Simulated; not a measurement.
**EuAg: parallel and opposed starts**

Aim: find out whether EuAg carries moments, and which collinear order costs least.

Program: an electronic-structure code. Level of theory: PBEsol with U = 6 eV on Eu f; plane-wave spin-polarised DFT, collinear, default PAW files, self-consistent single point. Results are calculated unless marked as measured.

## 1. Starting point

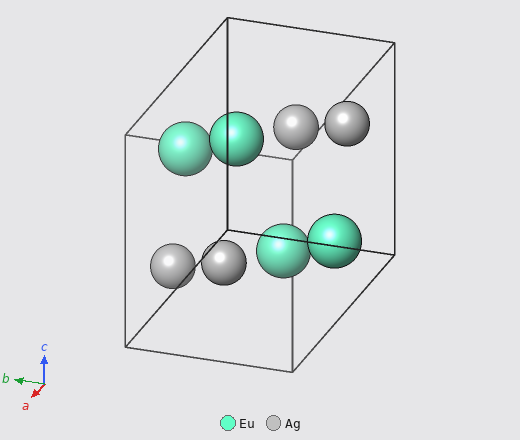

Start, viewed from a free direction; europium green, silver light grey.

## 2. Start 1: ferro ++++

The first start has every moment pointing the same way.

input.yaml

```yaml
crystal:
  lattice:
    - [8.037, 0.0, 0.0]
    - [0.0, 4.764, 0.0]
    - [0.0, 0.0, 6.258]
  atoms:
    - { symbol: Eu, position: [0.179, 0.25, 0.135], spin: 7.0 }
    - { symbol: Eu, position: [0.321, 0.75, 0.635], spin: 7.0 }
    - { symbol: Eu, position: [0.679, 0.25, 0.365], spin: 7.0 }
    - { symbol: Eu, position: [0.821, 0.75, 0.865], spin: 7.0 }
    - { symbol: Ag, position: [0.056, 0.25, 0.62] }
    - { symbol: Ag, position: [0.444, 0.75, 0.12] }
    - { symbol: Ag, position: [0.556, 0.25, 0.88] }
    - { symbol: Ag, position: [0.944, 0.75, 0.38] }
magnetization:
  spin_polarized: true
kpoints:
  mp_grid: { grid: [4, 8, 6] }
hamiltonian:
  xc: pbesol
  hubbard:
    sites: [{ species: Eu, l: f, u_eff: 6.0 }]
    projectors: ortho-atomic
scf:
  occupations: { method: fermi_dirac, width: 0.05 }
checkpoint:
  write: ground.run
  compress: false
  write_wavefunctions: false
  write_every: 100000
```

Launch:

```console
$ dft run input.yaml --threads 4 --pin off --max-ram 8192MiB --backend cpu --events-out ev --progress --plain --runs-dir out
```

Numbers of over 12 decimals in the logs are rounded to 6 here.

Output:

```text
Engine: dft, aarch64-unknown-linux-gnu
Pseudopotentials: kind: paw
Pseudopotential: Eu, paw, valence charge 17, recommended cutoff 420 eV (normal), Eu.paw
Pseudopotential: Ag, paw, valence charge 19, recommended cutoff 420 eV (normal), Ag.paw
Functional definition: PBEsol
  exchange = pbesol_x
  correlation = pbesol_c
Crystal: 8 atoms, lattice volume = 239.608 Å³
Basis set: ecut = 420 eV, 4657 PW (Γ)
Bands: 104, of which v1, the nominal top of the filled ones, is band 72 counted from 1 (71 counted from 0)
Symmetry: 8 space group operations
Space group: Pnma (ITA 62), of the structure as read, at distance tolerance 6.2e-5 Å
Magnetic group: BNS 62.441 (UNI 539), of the structure as read, at distance tolerance 6.2e-5 Å
k-points: 60 of 192
Non-local potential: Eu, projectors of the file, l = 0: 3, l = 1: 2, l = 2: 2, l = 3: 3
Non-local potential: Ag, projectors of the file, l = 0: 3, l = 1: 2, l = 2: 2, l = 3: 1
PAW form: soft (Blöchl's): semilocal exchange-correlation on the pseudo side does not see the compensation charge
PAW frozen core: Eu, regenerated for the run's functional, and the local potential with it (the file was generated under x = pbe(κ = 0.804, μ = 0.219515), c = pbe(β = 0.066725))
PAW frozen core: Ag, regenerated for the run's functional, and the local potential with it (the file was generated under x = pbe(κ = 0.804, μ = 0.219515), c = pbe(β = 0.066725))
PAW one-centre angular grid: Eu, 590 points (default); XC on 64 Gauss nodes
PAW one-centre angular grid: Ag, 590 points (default); XC on 64 Gauss nodes
Initial density: superposition of atomic densities (chi_scale 0.1, normalization cell)
Initial wavefunctions: pseudopotential atomic-orbital guess
Functional: x = pbesol(κ = 0.804, μ = 0.123457), c = pbesol(β = 0.046)
SCF iter   1: F=—  HF=-64742.575613 eV  |F-HF|=—  |Δ(HF+E_count)|=         —  Δρ=6.70e-2 (↑6.70e-2 ↓4.26e-2)  dr2=2.20e1  dr2_m=2.39e0  M=28.550 μB ∫|m|=28.708 μB  β_m=0.30  ethr=3.10e-3  ⟨swp⟩=5.0  Hψ=40044  notcnv=0  defer=347
preconditioner: auto → Kerker (q_TF=auto, 2.506 Å⁻¹)  [metal: Δε(μ)=0.013 eV  Ē_g=11.155 eV  σ=0.050 eV  W_gap=0.06  n_scr=56 (ndim 8)  ℏωp=24.5 eV  f_vac=0.000  D(μ)=5.13/eV (n_scr^D=32)]
spin=Collinear: Kerker preconditioning applied to the charge; magnetization (m = ρ↑ − ρ↓) channel mixes plain (no charge-response kernel on spin).
SCF iter   2: F=—  HF=-64743.186038 eV  |F-HF|=—  |Δ(HF+E_count)|=   6.10e-1  Δρ=3.77e-2 (↑3.77e-2 ↓2.28e-2)  dr2=5.46e0  dr2_m=9.81e-1  M=28.651 μB ∫|m|=28.752 μB  β_m=0.42  ethr=3.10e-3  ⟨swp⟩=3.4  Hψ=28408  notcnv=0
SCF iter   3: F=—  HF=-64746.620713 eV  |F-HF|=—  |Δ(HF+E_count)|=    3.43e0  Δρ=1.77e-2 (↑1.77e-2 ↓9.03e-3)  dr2=1.27e0  dr2_m=1.75e-1  M=28.922 μB ∫|m|=29.013 μB  β_m=0.69  ethr=3.10e-3  ⟨swp⟩=3.8  Hψ=26832  notcnv=0  defer=2
SCF iter   4: F=—  HF=-64747.459605 eV  |F-HF|=—  |Δ(HF+E_count)|=   8.39e-1  Δρ=7.24e-3 (↑7.24e-3 ↓3.42e-3)  dr2=1.24e-1  dr2_m=3.22e-2  M=29.085 μB ∫|m|=29.162 μB  β_m=0.71  ethr=8.81e-4  ⟨swp⟩=5.5  Hψ=35974  notcnv=0  defer=49
SCF iter   5: F=—  HF=-64747.647012 eV  |F-HF|=—  |Δ(HF+E_count)|=   1.87e-1  Δρ=1.73e-3 (↑1.73e-3 ↓1.61e-3)  dr2=3.32e-2  dr2_m=9.08e-4  M=29.060 μB ∫|m|=29.141 μB  β_m=0.85  ethr=8.63e-5  ⟨swp⟩=3.9  Hψ=26100  notcnv=0  defer=13
SCF iter   6: F=—  HF=-64747.674801 eV  |F-HF|=—  |Δ(HF+E_count)|=   2.78e-2  Δρ=1.91e-3 (↑1.91e-3 ↓9.99e-4)  dr2=1.34e-2  dr2_m=1.29e-3  M=29.067 μB ∫|m|=29.150 μB  β_m=0.71  ethr=2.30e-5  ⟨swp⟩=3.8  Hψ=25724  notcnv=0  defer=18
SCF iter   7: F=—  HF=-64747.670328 eV  |F-HF|=—  |Δ(HF+E_count)|=   4.47e-3  Δρ=3.29e-4 (↑3.29e-4 ↓3.04e-4)  dr2=1.42e-3  dr2_m=1.60e-5  M=29.079 μB ∫|m|=29.163 μB  β_m=0.86  ethr=9.32e-6  ⟨swp⟩=2.6  Hψ=20914  notcnv=0  defer=3
SCF iter   8: F=—  HF=-64747.671554 eV  |F-HF|=—  |Δ(HF+E_count)|=   1.23e-3  Δρ=1.41e-4 (↑1.41e-4 ↓1.19e-4)  dr2=2.90e-4  dr2_m=6.88e-6  M=29.092 μB ∫|m|=29.178 μB  β_m=0.93  ethr=9.89e-7  ⟨swp⟩=2.6  Hψ=22837  notcnv=0
SCF iter   9: F=—  HF=-64747.671617 eV  |F-HF|=—  |Δ(HF+E_count)|=   6.26e-5  Δρ=8.02e-5 (↑8.02e-5 ↓4.36e-5)  dr2=5.21e-5  dr2_m=2.83e-6  M=29.095 μB ∫|m|=29.181 μB  β_m=0.96  ethr=2.02e-7  ⟨swp⟩=2.0  Hψ=15838  notcnv=0
Initial density: handed on by an earlier stage of this run
iter 1 solved again at ethr=3.79e-8 eV; its pass at ethr=6.94e-7 eV (dr2=5.45e-5 eV) is discarded
SCF iter   1: F=—  HF=-64747.671641 eV  |F-HF|=—  |Δ(HF+E_count)|=         —  Δρ=1.38e-4 (↑1.38e-4 ↓4.34e-5)  dr2=8.54e-5  dr2_m=9.94e-6  M=29.094 μB ∫|m|=29.180 μB  ethr=3.79e-8  ⟨swp⟩=3.3  Hψ=93054  notcnv=0
iteration 1: the SCF starts in the orbital order of the open f shells that the search before it chose, by its bands or by converging an SCF in each of two, with that order's moments; no other order was found more than 0.2 meV higher (one found slightly lower counts as degenerate)
preconditioner: auto → Kerker (q_TF=auto, 2.506 Å⁻¹)  [metal: Δε(μ)=0.005 eV  Ē_g=11.832 eV  σ=0.050 eV  W_gap=0.03  n_scr=56 (ndim 8)  ℏωp=24.5 eV  f_vac=0.000  D(μ)=4.21/eV (n_scr^D=20)]
spin=Collinear: Kerker preconditioning applied to the charge; magnetization (m = ρ↑ − ρ↓) channel mixes plain (no charge-response kernel on spin).
SCF iter   2: F=—  HF=-64747.671758 eV  |F-HF|=—  |Δ(HF+E_count)|=         —  Δρ=2.14e-4 (↑2.14e-4 ↓1.47e-4)  dr2=4.36e-4  dr2_m=8.06e-6  M=29.097 μB ∫|m|=29.184 μB  β_m=0.30  ethr=3.79e-8  ⟨swp⟩=3.0  Hψ=25829  notcnv=0
Mixer restart at iter 2: flushing history
SCF iter   3: F=—  HF=-64747.671669 eV  |F-HF|=—  |Δ(HF+E_count)|=   8.82e-5  Δρ=8.31e-5 (↑8.31e-5 ↓6.78e-5)  dr2=1.30e-4  dr2_m=3.99e-7  M=29.097 μB ∫|m|=29.183 μB  β_m=0.39  ethr=3.79e-8  ⟨swp⟩=2.1  Hψ=20620  notcnv=0
SCF iter   4: F=—  HF=-64747.671643 eV  |F-HF|=—  |Δ(HF+E_count)|=   2.62e-5  Δρ=2.82e-5 (↑2.82e-5 ↓2.80e-5)  dr2=2.62e-5  dr2_m=1.52e-7  M=29.097 μB ∫|m|=29.183 μB  β_m=0.61  ethr=3.79e-8  ⟨swp⟩=2.0  Hψ=17283  notcnv=0
SCF iter   5: F=—  HF=-64747.671636 eV  |F-HF|=—  |Δ(HF+E_count)|=   7.37e-6  Δρ=1.59e-5 (↑1.59e-5 ↓1.01e-5)  dr2=3.50e-6  dr2_m=9.88e-8  M=29.097 μB ∫|m|=29.183 μB  β_m=0.65  ethr=1.82e-8  ⟨swp⟩=2.0  Hψ=15159  notcnv=0
SCF iter   6: F=—  HF=-64747.671635 eV  |F-HF|=—  |Δ(HF+E_count)|=   8.87e-7  Δρ=5.46e-6 (↑5.23e-6 ↓5.46e-6)  dr2=3.43e-7  dr2_m=2.24e-9  M=29.097 μB ∫|m|=29.183 μB  β_m=0.82  ethr=2.43e-9  ⟨swp⟩=2.0  Hψ=15814  notcnv=0
SCF iter   7: F=-64747.671635 eV  HF=-64747.671635 eV  |F-HF|=8.24e-9  |Δ(HF+E_count)|=   7.36e-8  Δρ=1.72e-6 (↑1.72e-6 ↓1.52e-6)  dr2=2.99e-8  dr2_m=1.04e-9  M=29.097 μB ∫|m|=29.183 μB  ethr=6.94e-11  ⟨swp⟩=1.7  Hψ=35310  notcnv=0
SCF 1 converged in 7 iterations: F = -64747.671635 eV  dr2 = 2.99e-8
  greatest PAW one-centre occupation: 1.001 electrons in one spin orbital (limit 2), on the Ag atom at site 7 (counted from 0), in its partial waves of l = 0
SCF converged after 16 iterations (9 of them in the search for the orbital order of the open f shells)
Magnetization: 29.0967 μB (86.5484 up, 57.4516 down)
Absolute magnetization: 29.1838 μB (∫|ρ↑−ρ↓|, with the PAW one-centre terms)
Spin contamination: 0.0332 ħ² per cell (⟨S²⟩ above its minimum at these occupations)
Per-site moments (μB) at R_I (Å): [(6.962081, 1.316725), (6.962081, 1.316725), (6.962081, 1.316725), (6.962081, 1.316725), (0.00696902, 1.219490), (0.00696902, 1.219490), (0.00696902, 1.219490), (0.00696902, 1.219490)]
Free energy (F): -64747.671635 eV
Harris-Foulkes:  -64747.671635 eV  (|F-HF|=8.24e-9)
Internal energy: -64747.636709 eV  (E = F + TS)
E sigma→0 (E₀):  -64747.654172 eV
Entropy (-TS):   -0.034926 eV (-4.366 meV/atom)
Fermi energy:    11.112940 eV
--- Per-component energies (eV) ---
  E_band       = -1504.757246
  E_kinetic    = 3501.715359
  E_local      = -20372.441939  (includes V_loc(G=0)·N_el)
  E_nonlocal   = 2270.704102
  E_hartree    = 8741.150355
  E_xc         = -1428.302827
  E_vxc        = -1733.634248  (∫ρ·V_xc dr)
  E_hubbard    = 0.506301  (on-site DFT+U / exact-exchange correction)
  E_vhub       = -82.583740  (the Hubbard potential's part of the band-sum identity)
  E_paw        = -40508.078019  (= ΣΔE_a)
  E_vpaw       = -2570.837421  (= ΣTr[D̂ρ^β])
  E_aug_tail   = 0.001174  (compensation charges beyond the density's cutoff)
  E_ewald      = -16956.529498
  E_core_change = 3.638281  (= ΣΔE_core)
  E_smearing   = -0.034926  (= −TS)
  E_closure    = -0.000000  (closes the sum)
  Σ components = -64747.671635   (vs F -64747.671635, Δ=0.00e0)
Occupation matrices written to <dir>
```

The job ended after 2.6 min (4 threads of Arm Neoverse V2, shared host; peak memory 2.6 GiB).

Reading the cycles: dr2 is the Hartree energy of the density residual (eV), the measure of convergence; HF is the Harris–Foulkes estimate of the energy, which meets the free energy F at convergence.

Site moment by atom:

```tsv
atom	site moment (μB)
Eu1	6.96
Eu2	6.96
Eu3	6.96
Eu4	6.96
Ag5	0.01
Ag6	0.01
Ag7	0.01
Ag8	0.01
```

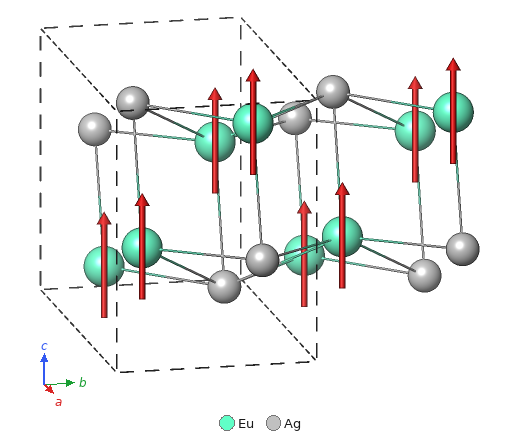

Site moment as arrows, the longest 6.96 μB. Up and down stand for the sign. Arrows give size and sign along the axis of quantisation, drawn up and down the page. 1×2×1 cells are drawn.

The run ends ferromagnetic, with moments up to 6.96 μB.

## 3. Order 2, typed as antiferro +−+−

Now an order with opposed moments, at the same cutoff and smearing.

input.yaml, the sections that differ from step 2:

```yaml
crystal:
  lattice:
    - [8.037, 0.0, 0.0]
    - [0.0, 4.764, 0.0]
    - [0.0, 0.0, 6.258]
  atoms:
    - { symbol: Eu, position: [0.179, 0.25, 0.135], spin: 7.0 }
    - { symbol: Eu, position: [0.321, 0.75, 0.635], spin: -7.0 }
    - { symbol: Eu, position: [0.679, 0.25, 0.365], spin: 7.0 }
    - { symbol: Eu, position: [0.821, 0.75, 0.865], spin: -7.0 }
    - { symbol: Ag, position: [0.056, 0.25, 0.62] }
    - { symbol: Ag, position: [0.444, 0.75, 0.12] }
    - { symbol: Ag, position: [0.556, 0.25, 0.88] }
    - { symbol: Ag, position: [0.944, 0.75, 0.38] }
# magnetization, kpoints, hamiltonian, scf, checkpoint: as in step 2
```

Output:

```text
[...]
Crystal: 8 atoms, lattice volume = 239.608 Å³
Basis set: ecut = 420 eV, 4657 PW (Γ)
Bands: 104, of which v1, the nominal top of the filled ones, is band 72 counted from 1 (71 counted from 0)
Symmetry: 4 space group operations
[...]
k-points: 60 of 192 (time reversal used)
[...]
Starting magnetic order: antiferromagnet; an inversion exchanges its spin sublattices: spin-degenerate at every k-point
[...]
SCF iter   1: F=—  HF=-64742.538464 eV  |F-HF|=—  |Δ(HF+E_count)|=         —  Δρ=5.61e-2 (↑5.61e-2 ↓5.61e-2)  dr2=2.20e1  dr2_m=2.39e0  M=0.000 μB ∫|m|=28.195 μB  β_m=0.30  ethr=3.10e-3  ⟨swp⟩=5.8  Hψ=38861  notcnv=0  defer=867
[...]
SCF iter   7: F=-64747.622341 eV  HF=-64747.622341 eV  |F-HF|=1.72e-8  |Δ(HF+E_count)|=   2.21e-7  Δρ=2.58e-6 (↑2.38e-6 ↓2.58e-6)  dr2=5.70e-8  dr2_m=2.66e-9  M=-0.000 μB ∫|m|=28.552 μB  ethr=6.94e-11  ⟨swp⟩=2.4  Hψ=42020  notcnv=0
SCF 1 converged in 7 iterations: F = -64747.622341 eV  dr2 = 5.70e-8
[...]
SCF converged after 16 iterations (9 of them in the search for the orbital order of the open f shells)
Magnetization: -0.0000 μB (72.0000 up, 72.0000 down)
Absolute magnetization: 28.5602 μB (∫|ρ↑−ρ↓|, with the PAW one-centre terms)
[...]
Per-site moments (μB) at R_I (Å): [(6.938547, 1.316725), (-6.938544, 1.316725), (6.938547, 1.316725), (-6.938544, 1.316725), (0.000216684, 1.219490), (-0.000216733, 1.219490), (0.000216684, 1.219490), (-0.000216733, 1.219490)]
Free energy (F): -64747.622341 eV
[...]
Internal energy: -64747.581849 eV  (E = F + TS)
E sigma→0 (E₀):  -64747.602095 eV
Entropy (-TS):   -0.040492 eV (-5.062 meV/atom)
Fermi energy:    11.116316 eV
[...]
Occupation matrices written to <dir>
```

Wall time 3.4 min (4 threads); peak memory 2.8 GiB.

Site moment by atom:

```tsv
atom	site moment (μB)
Eu1	6.94
Eu2	-6.94
Eu3	6.94
Eu4	-6.94
Ag5	0.00
Ag6	0.00
Ag7	0.00
Ag8	0.00
```

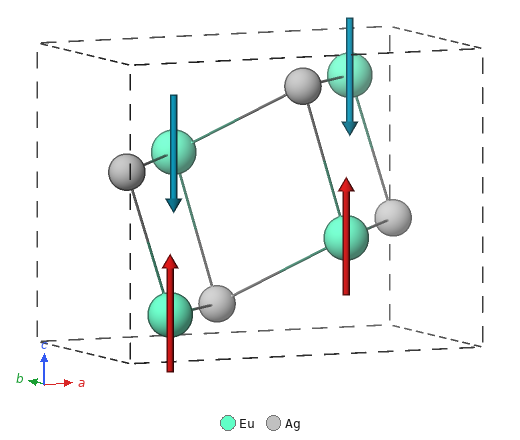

Site moment as arrows, the longest 6.94 μB. Up and down stand for the sign. Arrows give size and sign along the axis of quantisation, drawn up and down the page. The two directions have two colours.

The run ends antiferromagnetic, with moments up to 6.94 μB, 6.16 meV an atom above the first run in free energy.

## 4. Run 3 (antiferro ++−−)

A self-consistent run from these starting moments shows which magnetic state they lead to.

input.yaml, as its differences from that of step 3:

```diff
@@ -7,4 +7,4 @@
     - { symbol: Eu, position: [0.179, 0.25, 0.135], spin: 7.0 }
-    - { symbol: Eu, position: [0.321, 0.75, 0.635], spin: -7.0 }
-    - { symbol: Eu, position: [0.679, 0.25, 0.365], spin: 7.0 }
+    - { symbol: Eu, position: [0.321, 0.75, 0.635], spin: 7.0 }
+    - { symbol: Eu, position: [0.679, 0.25, 0.365], spin: -7.0 }
     - { symbol: Eu, position: [0.821, 0.75, 0.865], spin: -7.0 }
```

Output:

```text
[...]
Crystal: 8 atoms, lattice volume = 239.608 Å³
Basis set: ecut = 420 eV, 4657 PW (Γ)
Bands: 104, of which v1, the nominal top of the filled ones, is band 72 counted from 1 (71 counted from 0)
Symmetry: 4 space group operations
[...]
k-points: 60 of 192 (time reversal used)
[...]
Per-site moments (μB) at R_I (Å): [(6.945872, 1.316725), (6.945872, 1.316725), (-6.945871, 1.316725), (-6.945871, 1.316725), (0.0024096, 1.219490), (0.0024096, 1.219490), (-0.00240967, 1.219490), (-0.00240967, 1.219490)]
Free energy (F): -64747.634793 eV
[...]
Internal energy: -64747.594065 eV  (E = F + TS)
E sigma→0 (E₀):  -64747.614429 eV
Entropy (-TS):   -0.040728 eV (-5.091 meV/atom)
Fermi energy:    11.119902 eV
[...]
Occupation matrices written to <dir>
[key lines of the parts left out:]
SCF converged after 16 iterations (9 of them in the search for the orbital order of the open f shells)
Magnetization: -0.0000 μB (72.0000 up, 72.0000 down)
```

It took 3.5 min on 4 threads; peak memory 2.8 GiB.

Site moment by atom:

```tsv
atom	site moment (μB)
Eu1	6.95
Eu2	6.95
Eu3	-6.95
Eu4	-6.95
Ag5	0.00
Ag6	0.00
Ag7	0.00
Ag8	0.00
```

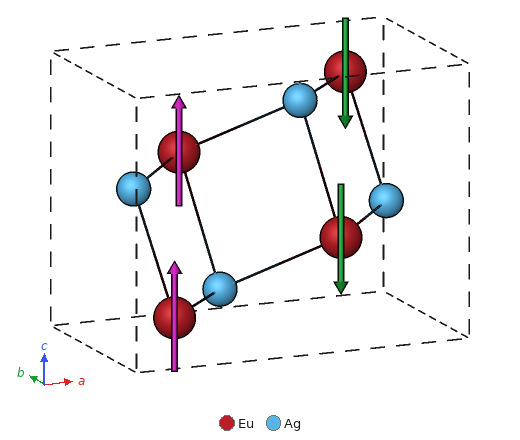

Site moment as arrows, the longest 6.95 μB. Up and down stand for the sign. Arrows give size and sign along the axis of quantisation, drawn up and down the page. The two directions have two colours.

The run ends antiferromagnetic, with moments up to 6.95 μB, 4.61 meV an atom above the first run in free energy.

(Part 1 of 2 ends here.)

[Logs and program files are shortened in this print: banners, set-up blocks, solver, clock and traceback lines can be left out without a mark of their own.]

[Logs are printed without paths, hosts, clocks, repeated set-up lines and the standing remarks that a program may print on its own settings, such as how far it seeks lower states.]

[Hosts, paths, dates, database ids (printed as entryN), source tags and the programs' standing remarks are cut or masked in the printed files.]

[Where a cell is said to come from a database of computed structures, the database is the Materials Project.]
